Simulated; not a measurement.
**The substitutional impurity Bi_C in Be2C (Fm-3m) at charge −1**

Aim: the structure, spin and electronic states of Bi_C in Be2C (Fm-3m) with charge −1. The model is a cell of 36 host atoms with 1 C taken out and 1 Bi put in.

Calculated with an electronic-structure code; plane-wave PAW DFT, LDA; relaxation and single points of a defect supercell at fixed charge in a uniform background.

**1. Set-up**

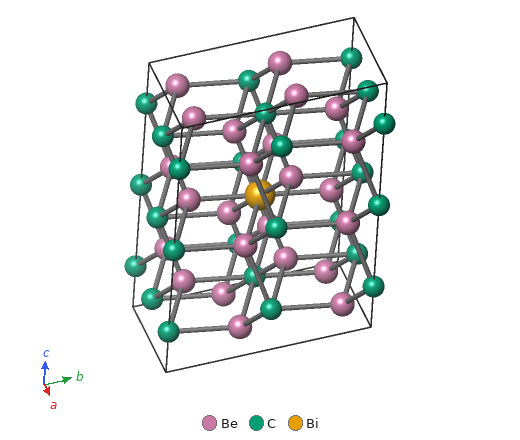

The starting structure, seen slightly off an axis (beryllium pink, carbon teal, bismuth orange). Some periodic images of atoms are drawn too.

The cell holds 36 atoms: 24 Be, 11 C and 1 Bi. Its edges and angles: a = 6.035 Å, b = 6.035 Å, c = 9.053 Å, α = 60.0°, β = 60.0°, γ = 60.0°. It derives from Be2C (space group Fm-3m). Nearest the centre at fractional (0.500, 0.500, 0.667): Bi36 at 0.00 Å, Be26 at 1.85 Å, Be4 at 1.85 Å, Be7 at 1.85 Å, Be17 at 1.85 Å, Be22 at 1.85 Å, Be35 at 1.85 Å, Be13 at 1.85 Å. The cell carries charge −1.

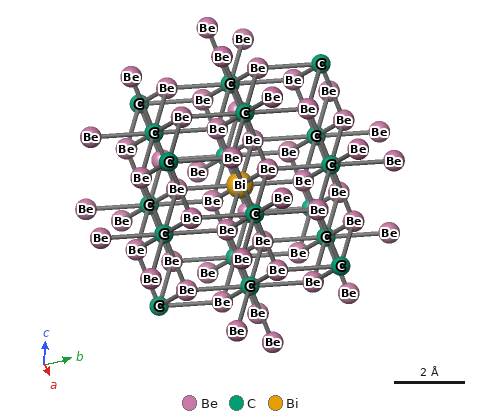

The atoms within 5 Å of the centre.

As a file:

```xyz
36
Lattice="0.0000 4.2677 4.2677 4.2677 0.0000 4.2677 6.4016 6.4016 0.0000" Properties=species:S:1:pos:R:3 pbc="T T T"
Be    3.2008    3.2008    3.2008
Be    1.0669    1.0669    1.0669
C     0.0000    0.0000    0.0000
Be    5.3347    5.3347    3.2008
Be    3.2008    3.2008    1.0669
C     2.1339    2.1339    0.0000
Be    7.4685    7.4685    3.2008
Be    5.3347    5.3347    1.0669
C     4.2677    4.2677    0.0000
Be    5.3347    3.2008    5.3347
Be    3.2008    1.0669    3.2008
C     2.1339    0.0000    2.1339
Be    7.4685    5.3347    5.3347
Be    5.3347    3.2008    3.2008
C     4.2677    2.1339    2.1339
Be    9.6024    7.4685    5.3347
Be    7.4685    5.3347    3.2008
C     6.4016    4.2677    2.1339
Be    3.2008    5.3347    5.3347
Be    1.0669    3.2008    3.2008
C     0.0000    2.1339    2.1339
Be    5.3347    7.4685    5.3347
Be    3.2008    5.3347    3.2008
C     2.1339    4.2677    2.1339
Be    7.4685    9.6024    5.3347
Be    5.3347    7.4685    3.2008
C     4.2677    6.4016    2.1339
Be    5.3347    5.3347    7.4685
Be    3.2008    3.2008    5.3347
C     2.1339    2.1339    4.2677
Be    7.4685    7.4685    7.4685
Be    5.3347    5.3347    5.3347
C     4.2677    4.2677    4.2677
Be    9.6024    9.6024    7.4685
Be    7.4685    7.4685    5.3347
Bi    6.4016    6.4016    4.2677
```

The host's dielectric constants go in as inputs: 6.91 for the electrons alone, 13.69 with the ions, computed on the host (DFPT, PBEsol, on the LDA cell), and a cell off the functional's own equilibrium shifts the ionic part.

The cell's shortest repeat is 6.0 Å.

Spin is on, and the cell's moment is fixed at 2 μB.

**2. Relaxing the atoms, LDA**

Each atom starts 0.03 Å or so off its site in a random direction: a symmetric start keeps its symmetry, and would miss off-centre moves and Jahn–Teller distortions. Forces are taken on a 2×2×2 shifted mesh. The cell holds 1 electron more than the neutral one, with a uniform background that keeps it neutral on the whole. The moment is locked at 2 μB to get this spin state; other moments, where tried, are runs of their own.

Input file qm1_M2.relax/input.yaml:

```yaml
crystal:
  lattice:
    - [0.0, 2.13386034, 2.13386034]
    - [2.13386034, 0.0, 2.13386034]
    - [2.13386034, 2.13386034, 0.0]
  atoms:
    - { symbol: Be, position: [0.75, 0.75, 0.75] }
    - { symbol: Be, position: [0.25, 0.25, 0.25] }
    - { symbol: C, position: [0.0, 0.0, 0.0] }
  supercell: [2, 2, 3]
  defects: [{ substitution: { at: 35, symbol: Bi } }]
total_charge: -1
basis:
  ecutwfc: 420
  xc_grid: 2
hamiltonian:
  xc: lda
  pseudopotentials: { kind: paw, paw: { folder: soft_1 }, xc_functional: pbe }
kpoints:
  mp_grid: { grid: [2, 2, 2], shift: [0.5, 0.5, 0.5] }
magnetization:
  spin_polarized: true
  initial_magnetization: 2
  spin_locking: { lock_magnetization: hard }
scf:
  occupations: { method: fixed }
  max_iter: 80
output:
  forces: true
  charged_corrections: { epsilon: 6.91, static_epsilon: 13.69 }
relax:
  f_tol: 0.02
  max_steps: 80
  random_displacement: { amplitude: 0.03, seed: 7130 }
checkpoint:
  write: "../qm1_M2.relax.run"
  compress: false
  write_wavefunctions: true
  write_every: 100000
```

Run with:

```sh
> dft run input.yaml --threads 4 --pin off --max-ram 15073MiB --backend cpu --events-out ev --progress --plain --runs-dir out
```

Numbers of over 12 decimals in the logs are rounded to 6 here.

Output:

```text
[... repeated set-up lines and file paths are left out, and long positions are rounded to six places ...]
Engine: dft, aarch64-unknown-linux-gnu
Pseudopotentials: kind: paw
Pseudopotential: Be, paw, valence charge 2, recommended cutoff 420 eV (normal), soft_1/Be.paw
Pseudopotential: C, paw, valence charge 4, recommended cutoff 420 eV (normal), soft_1/C.paw
Pseudopotential: Bi, paw, valence charge 15, recommended cutoff 420 eV (normal), soft_1/Bi.paw
Functional definition: SPW92
  exchange = slater_x
  correlation = pw_c
Crystal: 36 atoms, lattice volume = 233.190 Å³
Basis set: ecut = 420 eV, 4543 PW (Γ), exchange–correlation on 90×90×128 points (8 copies of the dense FFT grid, shifted against one another)
Bands: 91, of which v1, the nominal top of the filled ones, is band 54 counted from 1 (53 counted from 0)
Symmetry: 1 space group operations
k-points: 4 of 8 (time reversal used)
Non-local potential: Be, projectors of the file, l = 0: 2, l = 1: 2, l = 2: 1
Non-local potential: C, projectors of the file, l = 0: 2, l = 1: 2, l = 2: 1
Non-local potential: Bi, projectors of the file, l = 0: 2, l = 1: 2, l = 2: 2, l = 3: 1
PAW form: soft (Blöchl's): semilocal exchange-correlation on the pseudo side does not see the compensation charge
PAW frozen core: Be, regenerated for the run's functional, and the local potential with it (the file was generated under x = pbe(κ = 0.804, μ = 0.219515), c = pbe(β = 0.066725))
PAW frozen core: C, regenerated for the run's functional, and the local potential with it (the file was generated under x = pbe(κ = 0.804, μ = 0.219515), c = pbe(β = 0.066725))
PAW frozen core: Bi, regenerated for the run's functional, and the local potential with it (the file was generated under x = pbe(κ = 0.804, μ = 0.219515), c = pbe(β = 0.066725))
PAW one-centre angular grid: Be, 110 points (default); XC on 64 Gauss nodes
PAW one-centre angular grid: C, 110 points (default); XC on 64 Gauss nodes
PAW one-centre angular grid: Bi, 590 points (default); XC on 64 Gauss nodes
Initial density: superposition of atomic densities (chi_scale 0.1, normalization cell, long waves kept (reshape's long-wave potential 0.42 eV rms))
Starting moments: Σ|m| = 2 μB on 36 of 36 sites
Initial wavefunctions: pseudopotential atomic-orbital guess
Functional: x = slater, c = lda
SCF iter   1: F=—  HF=-16857.264296 eV  |F-HF|=—  |Δ(HF+E_count)|=         —  Δρ=4.67e-2 (↑4.51e-2 ↓4.67e-2)  dr2=2.59e1  dr2_m=3.33e-2  M=2.000 μB ∫|m|=2.000 μB  β_m=0.30  ethr=3.10e-3  ⟨swp⟩=8.0  Hψ=3290  notcnv=0  defer=272
preconditioner: auto → Resta (q_TF=auto, 2.400 Å⁻¹)  ε∞=3.9  [insulator: Δε(μ)=0.009 eV  Ē_g=14.183 eV  n_scr=44 (ndim 8)  ℏωp=24.1 eV  f_vac=0.000  ε∞_Penn≈3.9]
spin=Collinear: Resta preconditioning applied to the charge; magnetization (m = ρ↑ − ρ↓) channel mixes plain (no charge-response kernel on spin).
SCF iter   2: F=—  HF=-16851.870009 eV  |F-HF|=—  |Δ(HF+E_count)|=    5.39e0  Δρ=2.74e-2 (↑2.55e-2 ↓2.74e-2)  dr2=8.57e0  dr2_m=1.39e-2  M=2.000 μB ∫|m|=2.000 μB  β_m=0.49  ethr=3.10e-3  ⟨swp⟩=2.4  Hψ=1103  notcnv=0  defer=272
SCF iter   3: F=—  HF=-16849.396305 eV  |F-HF|=—  |Δ(HF+E_count)|=    2.47e0  Δρ=7.93e-3 (↑6.95e-3 ↓7.93e-3)  dr2=4.53e-1  dr2_m=1.27e-3  M=2.000 μB ∫|m|=2.000 μB  β_m=0.71  ethr=3.10e-3  ⟨swp⟩=3.6  Hψ=933  notcnv=0  defer=277
SCF iter   4: F=—  HF=-16849.272830 eV  |F-HF|=—  |Δ(HF+E_count)|=   1.23e-1  Δρ=1.13e-3 (↑1.13e-3 ↓1.10e-3)  dr2=2.23e-2  dr2_m=6.33e-5  M=2.000 μB ∫|m|=2.000 μB  β_m=0.71  ethr=4.19e-4  ⟨swp⟩=3.0  Hψ=1028  notcnv=0  defer=279
SCF iter   5: F=—  HF=-16849.268535 eV  |F-HF|=—  |Δ(HF+E_count)|=   4.30e-3  Δρ=3.47e-4 (↑3.47e-4 ↓3.45e-4)  dr2=1.05e-3  dr2_m=8.00e-6  M=2.000 μB ∫|m|=2.000 μB  β_m=0.82  ethr=2.07e-5  ⟨swp⟩=4.4  Hψ=732  notcnv=0  defer=280
SCF iter   6: F=—  HF=-16849.268516 eV  |F-HF|=—  |Δ(HF+E_count)|=   1.93e-5  Δρ=1.26e-4 (↑1.26e-4 ↓1.18e-4)  dr2=1.56e-4  dr2_m=3.97e-7  M=2.000 μB ∫|m|=2.000 μB  β_m=0.78  ethr=9.76e-7  ⟨swp⟩=2.5  Hψ=1024  notcnv=0  defer=280
SCF iter   7: F=—  HF=-16849.268493 eV  |F-HF|=—  |Δ(HF+E_count)|=   2.35e-5  Δρ=2.93e-5 (↑2.93e-5 ↓2.92e-5)  dr2=8.24e-6  dr2_m=4.67e-8  M=2.000 μB ∫|m|=2.000 μB  β_m=0.80  ethr=9.26e-9  ⟨swp⟩=4.6  Hψ=2466  notcnv=0
SCF iter   8: F=-16849.268492 eV  HF=-16849.268492 eV  |F-HF|=1.74e-8  |Δ(HF+E_count)|=   9.29e-7  Δρ=5.77e-6 (↑5.77e-6 ↓5.53e-6)  dr2=1.87e-7  dr2_m=3.18e-9  M=2.000 μB ∫|m|=2.000 μB  ethr=7.63e-9  ⟨swp⟩=4.8  Hψ=1644  notcnv=0
SCF 1 converged in 8 iterations: F = -16849.268492 eV  dr2 = 1.87e-7
  greatest PAW one-centre occupation: 0.990 electrons in one spin orbital (limit 2), on the Bi atom at site 35 (counted from 0), in its partial waves of l = 2
relax step   1: F+E_penalty+E_count = -16849.26849168 eV  Δ(F+E_penalty+E_count) = +0.000e0 eV  max|allowed force component| = 6.561e0 eV/Å  Δτ_max = 0.0000 Å  (8 SCF iters, dr2 threshold 1.00e-5 eV, accepted)
[... the SCF cycles and remarks between the steps are left out from here to the last step ...]
relax step   2: F+E_penalty+E_count = -16859.06955890 eV  Δ(F+E_penalty+E_count) = -9.801e0 eV  max|allowed force component| = 2.504e0 eV/Å  Δτ_max = 0.1877 Å  (6 SCF iters, dr2 threshold 1.00e-4 eV, accepted)
relax step   3: F+E_penalty+E_count = -16861.37368566 eV  Δ(F+E_penalty+E_count) = -2.304e0 eV  max|allowed force component| = 4.484e-1 eV/Å  Δτ_max = 0.2000 Å  (6 SCF iters, dr2 threshold 1.00e-4 eV, accepted)
relax step   4: F+E_penalty+E_count = -16861.45264981 eV  Δ(F+E_penalty+E_count) = -7.896e-2 eV  max|allowed force component| = 3.942e-1 eV/Å  Δτ_max = 0.0785 Å  (6 SCF iters, dr2 threshold 1.26e-5 eV, accepted)
relax step   5: F+E_penalty+E_count = -16861.55898530 eV  Δ(F+E_penalty+E_count) = -1.063e-1 eV  max|allowed force component| = 1.083e-1 eV/Å  Δτ_max = 0.0674 Å  (6 SCF iters, dr2 threshold 9.71e-6 eV, accepted)
relax step   6: F+E_penalty+E_count = -16861.56392518 eV  Δ(F+E_penalty+E_count) = -4.940e-3 eV  max|allowed force component| = 5.000e-2 eV/Å  Δτ_max = 0.0059 Å  (6 SCF iters, dr2 threshold 8.85e-7 eV, accepted)
relax step   7: F+E_penalty+E_count = -16861.56617757 eV  Δ(F+E_penalty+E_count) = -2.252e-3 eV  max|allowed force component| = 3.030e-2 eV/Å  Δτ_max = 0.0090 Å  (7 SCF iters, accepted)
SCF iter   1: F=—  HF=-16861.567258 eV  |F-HF|=—  |Δ(HF+E_count)|=         —  Δρ=4.22e-4 (↑4.22e-4 ↓2.21e-4)  dr2=1.57e-3  dr2_m=6.94e-5  M=2.000 μB ∫|m|=2.000 μB  β_m=0.30  ethr=9.90e-6  ⟨swp⟩=5.0  Hψ=1463  notcnv=0  defer=280
[...]
SCF iter   6: F=-16861.566816 eV  HF=-16861.566816 eV  |F-HF|=6.80e-10  |Δ(HF+E_count)|=  5.57e-10  Δρ=4.06e-7 (↑4.06e-7 ↓3.53e-7)  dr2=1.20e-9  dr2_m=6.92e-11  M=2.000 μB ∫|m|=2.000 μB  ethr=1.53e-11  ⟨swp⟩=1.0  Hψ=1617  notcnv=0
SCF 8 converged in 6 iterations: F = -16861.566816 eV  dr2 = 1.20e-9
relax step   8: F+E_penalty+E_count = -16861.56681612 eV  Δ(F+E_penalty+E_count) = -6.385e-4 eV  max|allowed force component| = 1.601e-2 eV/Å  Δτ_max = 0.0037 Å  (6 SCF iters, accepted)
NSCF: frozen V_eff on 4 k-points
the band table was solved once a step of the walk had ended and its energy, with any forces and stress, was formed, with the checks that follow a solve (4410 applications of the Hamiltonian). They found nothing against the state; [...]
SCF converged after 6 iterations
Stability checked in part: among states of this total moment the steps that led to this state did not find it unstable. No probe was made; neither looks for a lower state of another moment (fixed_total_moment; see scf.lower_state_search)
Magnetization: 2.0000 μB (55.0000 up, 53.0000 down)
Absolute magnetization: 2.0000 μB (∫|ρ↑−ρ↓|, with the PAW one-centre terms)
Spin contamination: 0.0008 ħ² per cell (⟨S²⟩ above its minimum at these occupations)
Per-site moments (μB) at R_I (Å): [(0.00695673, 0.725677), (0.00879297, 0.744697), (0.028440, 0.733191), [... 33 left out ...]
Free energy (F): -16861.566816 eV
Harris-Foulkes:  -16861.566816 eV  (|F-HF|=6.80e-10)
Internal energy: -16861.566816 eV  (E = F + TS)
E sigma→0 (E₀):  -16861.566816 eV
Fermi energy:    13.834445 (↑ 14.693826, ↓ 12.266939) eV
--- Per-component energies (eV) ---
  E_band       = 355.829043
  E_kinetic    = 1884.257656
  E_local      = -2149.133352  (includes V_loc(G=0)·N_el)
  E_nonlocal   = 784.689023
  E_hartree    = 812.003722
  E_xc         = -1208.233843
  E_vxc        = -1340.535339  (∫ρ·V_xc dr)
  E_paw        = -12691.856411  (= ΣΔE_a)
  E_vpaw       = -447.457035  (= ΣTr[D̂ρ^β])
  E_aug_tail   = 0.000369  (compensation charges beyond the density's cutoff)
  E_ewald      = -4294.707206
  E_core_change = 1.413227  (= ΣΔE_core)
  E_smearing   = -0.000000  (= −TS)
  E_closure    = -0.000000  (closes the sum)
  E_deformation_potential = -22.156593  (in the stress; not in F)
  Σ components = -16861.566816   (vs F -16861.566816, Δ=0.00e0)
--- Forces (eV/Å), atoms counted from 1 ---
  atom   1  Be     0.00849336     0.00846510    -0.00106515
  atom   2  Be    -0.00275677    -0.00360251     0.00333421
  atom   3  C      0.00259606     0.00153739    -0.00516017
  atom   4  Be     0.00227512     0.00224652    -0.00556377
  atom   5  Be     0.00079375     0.00025713    -0.00023409
  atom   6  C     -0.00280719    -0.00336555     0.00540267
  atom   7  Be     0.01011989     0.00958969    -0.01237944
  atom   8  Be    -0.00266043    -0.00268902    -0.00625276
  atom   9  C      0.00015174     0.00031975     0.00009480
  atom  10  Be    -0.00078513     0.00379766     0.00048839
  atom  11  Be    -0.00176677     0.00185735    -0.00247011
  atom  12  C     -0.00762352    -0.00174785     0.01070952
  atom  13  Be     0.00203747    -0.01557195     0.00430925
  atom  14  Be    -0.00073519     0.00629578    -0.00195271
  atom  15  C      0.00870720     0.00120672    -0.01047988
  atom  16  Be    -0.00716699    -0.00070593     0.00156157
  atom  17  Be     0.01594503    -0.00225905    -0.00331641
  atom  18  C     -0.00097136     0.00058899    -0.00119240
  atom  19  Be     0.00351223    -0.00056800     0.00022220
  atom  20  Be     0.00175812    -0.00129431    -0.00219234
  atom  21  C     -0.00179945    -0.00682832     0.01059231
  atom  22  Be    -0.01600893     0.00196342     0.00471680
  atom  23  Be     0.00641822    -0.00109361    -0.00095739
  atom  24  C      0.00141593     0.00845016    -0.00984425
  atom  25  Be    -0.00036895    -0.00650521     0.00120456
  atom  26  Be    -0.00231645     0.01482037    -0.00282280
  atom  27  C     -0.00017296    -0.00176570    -0.00098983
  atom  28  Be     0.00475682     0.00458372    -0.00411456
  atom  29  Be    -0.00548525    -0.00512324    -0.00099068
  atom  30  C     -0.00703862    -0.00629127     0.00745353
  atom  31  Be     0.00138621     0.00149332     0.00786018
  atom  32  Be    -0.01129592    -0.01025001     0.01324538
  atom  33  C      0.00484309     0.00518205    -0.00634039
  atom  34  Be    -0.00079300    -0.00070343     0.00044555
  atom  35  Be    -0.00268577    -0.00264918     0.00569425
  atom  36  Bi     0.00002957     0.00036034     0.00098381
  max |Σ_I F_I| component: 1.32e-6 eV/Å
--- Charged-cell corrections in eV (Makov–Payne, q = -1.000 e, ε = 13.690) ---
  F (periodic)     = -16861.566816  (uncorrected; the corrections below are reported, never added to it)
  E_corr1          = +0.238149  (monopole, q²α_M/2εL)
  F Makov-Payne    = -16861.328667  (F + E_corr1; no measured alignment; for a localised charge, not one spread in a band: unchecked)
  no potential alignment in this run, which stands beside a crystal: run the host's input off dft write-host-input, and read the two finished runs by dft place-levels (neither reads a slab, a wire or a sheet, whose cell leaves a vacuum)
--- Band table (eV; the first three rows and the last of 8) ---
  k-point 0 ↑: bands = ["-10.9679", "-10.9160", "-10.9059", "-10.7221", [... 83 left out ...] "20.4704", "20.5748", "20.9571", "21.2304"]
  k-point 1 ↑: bands = ["-10.9679", "-10.9160", "-10.9059", "-10.7221", [... 83 left out ...] "20.9035", "20.9318", "21.0337", "21.2270"]
  [... further k-points left out ...]
--- Relaxed structure (8 steps of the walk, 8 accepted, 0 SCFs on fresh bases) ---
  F+E_penalty+E_count = -16861.56681612 eV   max|allowed force component| = 1.601e-2 eV/Å
  atoms:
    - { symbol: Be, position: [0.380087, 0.378492, 0.243686] }
    - { symbol: Be, position: [0.121415, 0.119815, 0.087458] }
    - { symbol: C, position: [-0.000563, -0.002166, 0.002542] }
    - { symbol: Be, position: [0.351665, 0.350072, 0.566221] }
    - { symbol: Be, position: [0.130127, 0.128526, 0.406547] }
    - { symbol: C, position: [0.001606, 8.524188846498648e-6, 0.331667] }
    - { symbol: Be, position: [0.352687, 0.351089, 0.961299] }
    - { symbol: Be, position: [0.118961, 0.117365, 0.762088] }
    - { symbol: C, position: [0.000666, -0.000930, 0.666986] }
    - { symbol: Be, position: [0.373866, 0.874554, 0.248090] }
    - { symbol: Be, position: [0.124887, 0.625640, 0.086117] }
    - { symbol: C, position: [-0.009319, 0.494450, 0.010765] }
    - { symbol: Be, position: [0.354240, 0.945366, 0.565911] }
    - { symbol: Be, position: [0.129130, 0.632467, 0.407235] }
    - { symbol: C, position: [0.010378, 0.503371, 0.323501] }
    - { symbol: Be, position: [0.366992, 0.870315, 0.927073] }
    - { symbol: Be, position: [0.053651, 0.645432, 0.768348] }
    - { symbol: C, position: [0.000699, 0.498968, 0.666945] }
    - { symbol: Be, position: [0.876142, 0.372280, 0.248092] }
    - { symbol: Be, position: [0.627232, 0.123294, 0.086116] }
    - { symbol: C, position: [0.496041, -0.010907, 0.010764] }
    - { symbol: Be, position: [0.946957, 0.352645, 0.565910] }
    - { symbol: Be, position: [0.634060, 0.127523, 0.407242] }
    - { symbol: C, position: [0.504963, 0.008781, 0.323503] }
    - { symbol: Be, position: [0.871910, 0.365406, 0.927060] }
    - { symbol: Be, position: [0.647031, 0.052039, 0.768363] }
    - { symbol: C, position: [0.500558, -0.000891, 0.666954] }
    - { symbol: Be, position: [0.879556, 0.877955, 0.246780] }
    - { symbol: Be, position: [0.620989, 0.619401, 0.090516] }
    - { symbol: C, position: [0.499966, 0.498380, 0.005698] }
    - { symbol: Be, position: [0.882235, 0.880646, 0.572003] }
    - { symbol: Be, position: [0.648155, 0.646581, 0.373270] }
    - { symbol: C, position: [0.501038, 0.499447, 0.328614] }
    - { symbol: Be, position: [0.870982, 0.869380, 0.927692] }
    - { symbol: Be, position: [0.649857, 0.648273, 0.768062] }
    - { symbol: Bi, position: [0.500508, 0.498910, 0.667351] }
```

It took 34 s on 4 threads of Arm Neoverse V2, shared host; peak memory 0.81 GiB.

(Part 1 of 2 ends here.)

[Logs are printed without paths, hosts, clocks, repeated set-up lines and the standing remarks that a program may print on its own settings, such as how far it seeks lower states.]

[Hosts, paths, dates, database ids (printed as entryN), source tags and the programs' standing remarks are cut or masked in the printed files.]

[A defect's name tells the site on which it was built; relaxed atoms can leave that site.]

[For some hosts the program warned that the k-mesh of the response run may be too coarse for force constants and the static dielectric constant; such warnings are not shown here.]
